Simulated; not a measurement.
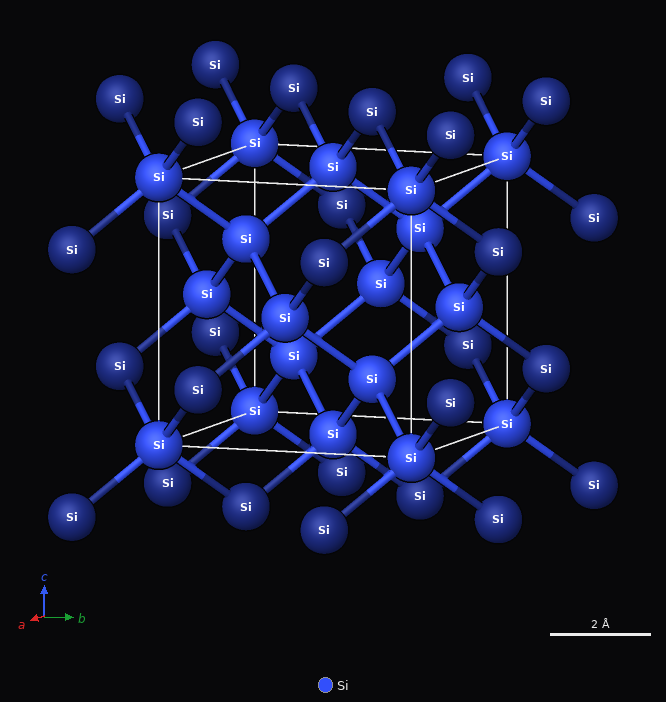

**Figure 1.** The structure (ball-and-stick view of the cell 2 times as large as that of the calculation, set on its symmetry axes, seen slightly off an axis; neighbours outside the cell are drawn fainter). An atom can appear more than once, as a periodic image. Near neighbours in the periodic cell (some may lie outside the picture): Si has 4 Si at 2.36 Å.

# Si: single-point calculation

- system: Si (4 atoms in the cell)
- method: DFT r2SCAN, scalar-relativistic, plane waves, PAW, no spin polarisation

The structure derives from a Materials Project entry. It belongs to a series of runs on one base structure; here: band edges sought over the zone.

The input
```yaml
crystal:
  lattice:
    - [2.7219104294, 2.7219104294, 0.0]
    - [-2.7219104294, 2.7219104294, 0.0]
    - [0.0, 0.0, 5.4438208589]
  atoms:
    - { symbol: Si, position: [0.5, 0.5, 0.5] }
    - { symbol: Si, position: [0.0, 0.0, 0.0] }
    - { symbol: Si, position: [0.5, 0.0, 0.25] }
    - { symbol: Si, position: [0.0, 0.5, 0.75] }
basis:
  ecutwfc: 500
kpoints:
  mp_grid: { grid: [10, 10, 8] }
  band_path: { path: [VBM, CBM], npoints: 2 }
hamiltonian:
  xc: r2scan
scf:
  occupations: { method: gaussian, width: 0.1 }
output:
  forces: true
  stress: true
  eigenvalues: true
checkpoint:
  read: start.run
  write: ck
  compress: false
  write_wavefunctions: false
  write_every: 100000
```

Command:
```bash
dft run input.yaml --threads 1 --pin off --max-ram 2560MiB --backend cpu --events-out ev --progress --plain --runs-dir out
```

Output
```
Engine: dft, x86_64-unknown-linux-gnu
Pseudopotentials: kind: paw
Pseudopotential: Si, paw, valence charge 4, recommended cutoff 500 eV (meta_gga), Si.paw
Functional definition: r2SCAN
  parameter k0 = 0.174
  parameter k1 = 0.065
  parameter a1 = 4.9479
  exchange = r2scan_x(k0 = k0, k1 = k1, a1 = a1)
  correlation = r2scan_c
Crystal: 4 atoms, lattice volume = 80.664 Å³
Basis set: ecut = 500 eV, 1999 PW (Γ), exchange–correlation on 120×120×160 points (64 copies of the dense FFT grid, shifted against one another)
Bands: 12, of which v1, the nominal top of the filled ones, is band 8 counted from 1 (7 counted from 0)
Symmetry: 32 space group operations
Space group: Fd-3m (ITA 227), of the structure as read, at distance tolerance 4.3e-5 Å
k-points: 105 of 800
Non-local potential: Si, projectors of the file, l = 0: 2, l = 1: 2, l = 2: 2
PAW form: soft (Blöchl's): semilocal exchange-correlation on the pseudo side does not see the compensation charge
PAW frozen core: Si, regenerated for the run's functional (the file was generated under x = pbe(κ = 0.804, μ = 0.2195149727645171), c = pbe(β = 0.06672455060314922))
PAW one-centre angular grid: Si, 302 points (default); XC on 160 Gauss nodes
Initial density: read from a saved state, or passed on in memory by an earlier SCF of this step, an earlier step, the calling program or the single point that the run made first
Initial wavefunctions: pseudopotential atomic-orbital guess
Functional: x = r2scan, c = r2scan; τ floored in thin density (d = 2e-4 eV/Å³)
iter 1 solved again at ethr=4.67e-8 eV; its pass at ethr=3.10e-3 eV (dr2=7.48e-6 eV) is discarded
SCF iter   1: F=—  HF=-2556.266403 eV  |F-HF|=—  |Δ(HF+E_count)|=         —  Δρ=2.41e-7  dr2=4.16e-11  dr2_τ=5.27e-13  ethr=4.67e-8  ⟨swp⟩=3.2  Hψ=12860  notcnv=0
eigensolver tolerance schedule: the retry pair's looser diagonalisation over-reported the residual by 179641.26 of it (diagonalisation noise at an unbounded share of the residual, at the tolerance the schedule requests for it); recorded, not acted on — ethr = c·dr2/N_el stays at c = 1.0e-1
preconditioner: auto → none  [insulator: Δε(μ)=0.778 eV  Ē_g=8.407 eV  σ=0.100 eV  W_gap=1.00  n_scr=14 (ndim 8)  ℏωp=16.5 eV  f_vac=0.000  D(μ)=0.00/eV (n_scr^D=0)  ε∞_Penn≈4.9]
SCF iter   2: F=-2556.266403 eV  HF=-2556.266403 eV  |F-HF|=2.27e-12  |Δ(HF+E_count)|=   9.06e-9  Δρ=7.73e-8  dr2=5.80e-12  dr2_τ=2.09e-13  ethr=1.00e-12  ⟨swp⟩=5.8  Hψ=5551  notcnv=0
SCF 1 converged in 2 iterations: F = -2556.266403 eV  dr2 = 5.80e-12
  greatest PAW one-centre occupation: 0.643 electrons in one spin orbital (limit 2), on the Si atom at site 3 (counted from 0), in its partial waves of l = 0
NSCF: frozen V_eff on 40 k-points
NSCF: frozen V_eff on 40 k-points
NSCF: frozen V_eff on 40 k-points
NSCF: frozen V_eff on 40 k-points
NSCF: frozen V_eff on 11 k-points
NSCF: frozen V_eff on 15 k-points
NSCF: frozen V_eff on 38 k-points
NSCF: frozen V_eff on 28 k-points
NSCF: frozen V_eff on 27 k-points
NSCF: frozen V_eff on 35 k-points
NSCF: frozen V_eff on 34 k-points
NSCF: frozen V_eff on 7 k-points
NSCF: frozen V_eff on 20 k-points
NSCF: frozen V_eff on 7 k-points
NSCF: frozen V_eff on 3 k-points
NSCF: frozen V_eff on 17 k-points
NSCF: frozen V_eff on 7 k-points
NSCF: frozen V_eff on 3 k-points
NSCF: frozen V_eff on 17 k-points
NSCF: frozen V_eff on 7 k-points
NSCF: frozen V_eff on 3 k-points
NSCF: frozen V_eff on 17 k-points
NSCF: frozen V_eff on 7 k-points
NSCF: frozen V_eff on 6 k-points
NSCF: frozen V_eff on 3 k-points
SCF converged after 2 iterations
Free energy (F): -2556.266403 eV
Harris-Foulkes:  -2556.266403 eV  (|F-HF|=2.27e-12)
Internal energy: -2556.266403 eV  (E = F + TS)
E sigma→0 (E₀):  -2556.266403 eV
Fermi energy:    6.463013 eV
--- Per-component energies (eV) ---
  E_band       = 12.856866
  E_kinetic    = 161.620103
  E_local      = -107.535739  (includes V_loc(G=0)·N_el)
  E_nonlocal   = 100.002240
  E_hartree    = 29.966741
  E_xc         = -206.025846
  E_vxc        = -198.977361  (∫ρ·V_xc dr)
  E_paw        = -2078.026191  (= ΣΔE_a)
  E_vpaw       = -9.970822  (= ΣTr[D̂ρ^β])
  E_aug_tail   = 0.000017  (compensation charges beyond the density's cutoff)
  E_vtau       = 7.784963  (kinetic-family band-sum trace: ∫τ·v_τ [+ j·A + Jᵃ·Aᵃ] dr)
  E_ewald      = -455.961996
  E_core_change = -0.305732  (= ΣΔE_core)
  E_smearing   = -0.000000  (= −TS)
  E_closure    = -0.000000  (closes the sum)
  Σ components = -2556.266403   (vs F -2556.266403, Δ=0.00e0)
--- Forces (eV/Å), atoms counted from 1 ---
  atom   1  Si    -0.00000000     0.00000000     0.00000000
  atom   2  Si    -0.00000000     0.00000000     0.00000000
  atom   3  Si     0.00000000     0.00000000     0.00000000
  atom   4  Si     0.00000000     0.00000000     0.00000000
  max |Σ_I F_I| component: 3.47e-17 eV/Å
--- Stress (GPa, compression-positive) ---
        0.025082       0.000000       0.000000
        0.000000       0.025082       0.000000
        0.000000       0.000000       0.015762
  P = ⅓ Tr σ = 0.0220 GPa (0.220 kbar)
--- Band table (eV; the first three rows and the last of 105) ---
  k-point 0: bands = ["-6.4063", "-2.0637", "-2.0637", "3.0813", "3.0813", "6.0783", "6.0783", "6.0784", "6.9979", "6.9979", "8.8178", "8.8178"]
  k-point 1: bands = ["-6.3347", "-3.0328", "-1.0082", "3.1462", "3.1462", "5.6639", "5.8036", "5.8036", "6.8562", "7.3293", "8.6621", "9.1826"]
  k-point 2: bands = ["-6.1206", "-3.8989", "0.1131", "3.3399", "3.3399", "4.7342", "5.2330", "5.2330", "6.8893", "7.8618", "8.2802", "10.0209"]
  k-point 104: bands = ["-1.8950", "-1.8950", "-1.8950", "-1.8950", "2.0774", "2.0774", "2.0774", "2.0774", "10.6668", "10.6668", "10.6668", "10.6668"]
```

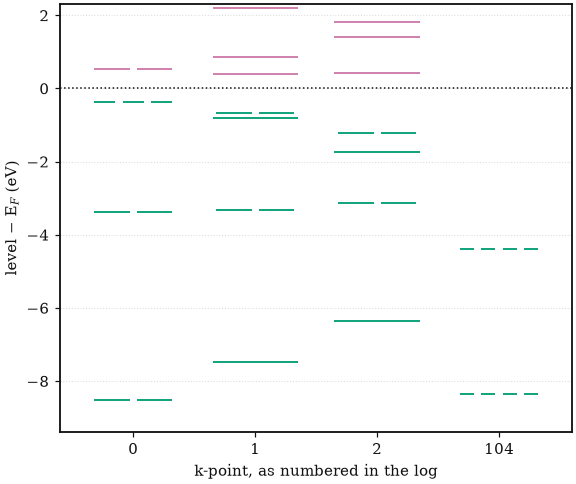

**Figure 2.** Kohn–Sham levels near the Fermi level (dotted) at the few k-points that the log prints; levels within 0.02 eV of each other stand side by side. Among these points the highest filled and lowest empty levels are 0.78 eV apart, which is the gap on the mesh.

Results in brief

| quantity | value |
| --- | --- |
| outcome | converged |
| space group (tolerance 0.01 Å) | Fd-3m (227) |
| electrons treated | 16 |
| free energy | −2556.2664 eV |
| Fermi energy | 6.463 eV |
| gap on the k-point mesh | 0.78 eV |
| gap on the band path | 0.77 eV |
| pressure | 0.02 GPa |
| largest force (length of the vector) | under 0.001 eV/Å |
| hardware | 1 thread of Intel Xeon @ 2.50GHz (Skylake/Cascade Lake), 192 GiB of memory available, shared host |
| wall time | 29 s |
| peak memory | 0.61 GiB |
